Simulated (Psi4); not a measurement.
# HF (hydrogen fluoride) at TPSS/cc-pVTZ

Aim: the vertical singlet–triplet gap of HF (hydrogen fluoride) at TPSS/cc-pVTZ, from 2 runs. 

The calculation is run with Psi4 1.11.

1 further run of the same task is left out (set aside as unsound or not needed).

**The experiment to reproduce.**

From NIST CCCBDB, for the gas: dipole moment 1.82 D.

How close the calculation comes is told below.

## (1) Starting point

HF has 2 atoms, charge 0, and is taken as a singlet. SMILES: `F`. The coordinates come from a PBE0-D4/def2-TZVP relaxation.

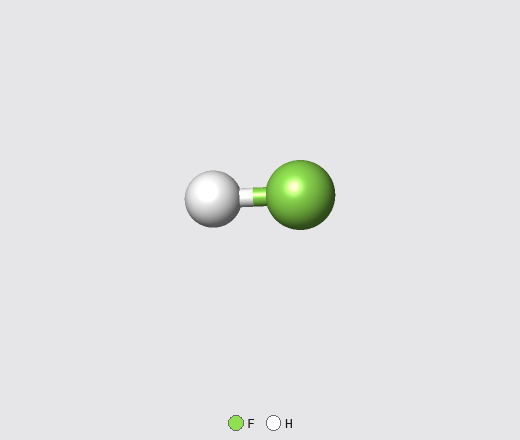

The structure, seen from a chosen angle (fluorine green, hydrogen white).

## (2) A single-point energy at TPSS/cc-pVTZ

The input, fh.xyz:

```xyz
2
FH
F     -0.390000     0.144600    -0.196400
H      0.390000    -0.144600     0.196400
```

The input, calc.py:

```python
import psi4

psi4.set_memory('1600 MB')
psi4.set_num_threads(1)
psi4.set_output_file('run.log', False)

with open('fh.xyz') as f:
    atoms = ''.join(f.readlines()[2:])
m = psi4.geometry('0 1\n' + atoms + 'symmetry c1\nno_reorient\nno_com')

psi4.set_options({
    'basis': 'cc-pVTZ',
    'puream': True,
    'e_convergence': 1e-09,
    'd_convergence': 1e-08,
    'scf_type': 'pk',
    'dft_radial_points': 99,
    'dft_spherical_points': 590,
})

result, w = psi4.energy("TPSS", molecule=m, return_wfn=True)
psi4.oeprop(w, "QUADRUPOLE", "LOWDIN_CHARGES", "WIBERG_LOWDIN_INDICES", title="TPSS")
print(f'total energy {result:.8f} hartree = {result * 27.211386:.5f} eV')
```

Launch:

```
$ python calc.py
```

run.log:

```text
[...]
  Running in c1 symmetry.
[...]
  Nuclear repulsion =    5.176952311050555
[...]
  Multiplicity = 1
[...]
  Nalpha       = 5
  Nbeta        = 5
[...]
    Number of basis functions: 44
[...]
   @RKS iter   1:  -100.42433061041389   -1.60455e-01   1.05004e-02 DIIS/ADIIS
[...]
   @RKS iter   8:  -100.48414782570129   -6.46594e-12   2.22187e-09 DIIS
[...]
    Orbital Energies [Eh]
    ---------------------
    Doubly Occupied:
       1A    -24.386746     2A     -1.113536     3A     -0.484425
       4A     -0.341207     5A     -0.341207
[...]
  @RKS Final Energy:  -100.48414782570129
   => Energetics <=
    Nuclear Repulsion Energy =              5.1769523110505551
    One-Electron Energy =                -150.5780846851756678
    Two-Electron Energy =                  55.7624466802876100
    DFT Exchange-Correlation Energy =     -10.8454621318637745
    Empirical Dispersion Energy =           0.0000000000000000
    VV10 Nonlocal Energy =                  0.0000000000000000
    Total Energy =                       -100.4841478257012852
[...]
 Multipole Moments:
 ------------------------------------------------------------------------------------
     Multipole            Electronic (a.u.)      Nuclear  (a.u.)        Total (a.u.)
 ------------------------------------------------------------------------------------
 L = 1.  Multiply by 2.5417464519 to convert [e a0] to [Debye]
 Dipole X            :          6.4918730           -5.8959455            0.5959275
 Dipole Y            :         -2.4069868            2.1860352           -0.2209516
 Dipole Z            :          3.2692407           -2.9691377            0.3001030
 Magnitude           :                                                    0.7028591
 L = 2.  Multiply by 1.3450342976 to convert [e a0^2] to [Debye ang]
 Quadrupole XX       :         -9.2487952            5.4315896           -3.8172056
 Quadrupole XY       :          1.8809093           -2.0138663           -0.1329570
[...]
```

Standard output:

```text
total energy -100.48414783 hartree = -2734.31293 eV
```

It took 5.1 s on 1 thread of Intel Xeon 6975P-C (Granite Rapids), shared host; peak memory 0.59 GiB.

## (3) The triplet: energy and forces at UTPSS/cc-pVTZ

The input, calc.dat:

```
memory 1600 MB

molecule m {
  0 3
  F     -0.390000     0.144600    -0.196400
  H      0.390000    -0.144600     0.196400
  symmetry c1
}

set {
  basis cc-pVTZ
  reference uks
  puream true
  e_convergence 1e-09
  d_convergence 1e-08
  scf_type pk
  dft_radial_points 99
  dft_spherical_points 590
  maxiter 100
}

result, w = gradient("tpss", return_wfn=True)
oeprop(w, "LOWDIN_CHARGES", "QUADRUPOLE", "WIBERG_LOWDIN_INDICES")
```

Launch:

```
$ psi4 calc.dat calc.out -n 1
```

calc.out, shortened:

```text
[...]
  Running in c1 symmetry.
[...]
  Nuclear repulsion =    5.176952311050555
[...]
  Multiplicity = 3
[...]
  Nalpha       = 6
  Nbeta        = 4
[...]
    Number of basis functions: 44
[...]
   @UKS iter   1:  -100.10131667199300    1.62559e-01   3.99330e-03 ADIIS/DIIS
[...]
   @UKS iter   9:  -100.11197251991921   -2.55795e-13   2.79115e-09 DIIS
[...]
   @S^2 Observed:                2.001502271E+00
[...]
  @UKS Final Energy:  -100.11197251991921
   => Energetics <=
    Nuclear Repulsion Energy =              5.1769523110505551
    One-Electron Energy =                -148.0904202368053859
    Two-Electron Energy =                  53.5020405760740232
    DFT Exchange-Correlation Energy =     -10.7005451702383834
    Empirical Dispersion Energy =           0.0000000000000000
    VV10 Nonlocal Energy =                  0.0000000000000000
    Total Energy =                       -100.1119725199192061
[...]
  -Total Gradient:
     Atom            X                  Y                   Z
    ------   -----------------  -----------------  -----------------
       1        0.000000000000    -0.000000000000     0.250775457574
       2       -0.000000000000    -0.000000000000    -0.250775093558
[...]
 Multipole Moments:
 ------------------------------------------------------------------------------------
     Multipole            Electronic (a.u.)      Nuclear  (a.u.)        Total (a.u.)
 ------------------------------------------------------------------------------------
 L = 1.  Multiply by 2.5417464519 to convert [e a0] to [Debye]
 Dipole X            :          0.0000000           -0.0000000            0.0000000
 Dipole Y            :          0.0000000            0.0000000            0.0000000
 Dipole Z            :         -1.7882955            0.8627082           -0.9255873
 Magnitude           :                                                    0.9255873
 L = 2.  Multiply by 1.3450342976 to convert [e a0^2] to [Debye ang]
 Quadrupole XX       :         -5.6420928            0.0000000           -5.6420928
 Quadrupole XY       :          0.0466224           -0.0000000            0.0466224
[...]
```

Run time: 10 s. Hardware: 1 thread of Intel Xeon 6975P-C (Granite Rapids), shared host; peak memory 0.59 GiB.

## (4) What came out

Level: TPSS/cc-pVTZ.

```
                                        quantity          value
                           singlet: total energy  -100.48415 Eh
                          singlet: dipole moment         1.79 D
                            singlet: HOMO energy       -9.28 eV
                            singlet: LUMO energy        0.42 eV
                          singlet: HOMO–LUMO gap        9.70 eV
                           triplet: total energy  -100.11197 Eh
                          triplet: dipole moment         2.35 D
     triplet: HOMO energy (highest over α and β)       -2.04 eV
                                   triplet: ⟨S²⟩          2.002
               triplet: largest force on an atom    12.895 eV/Å
vertical energy of the triplet above the singlet      10.127 eV
```

**Reading.** At this shape the triplet lies 10.13 eV (234 kcal/mol) above the singlet. At TPSS/cc-pVTZ: Experiment gives 1.82 D for the dipole moment (NIST CCCBDB), so the computed value is 0.03 D (1.8 %) too low.
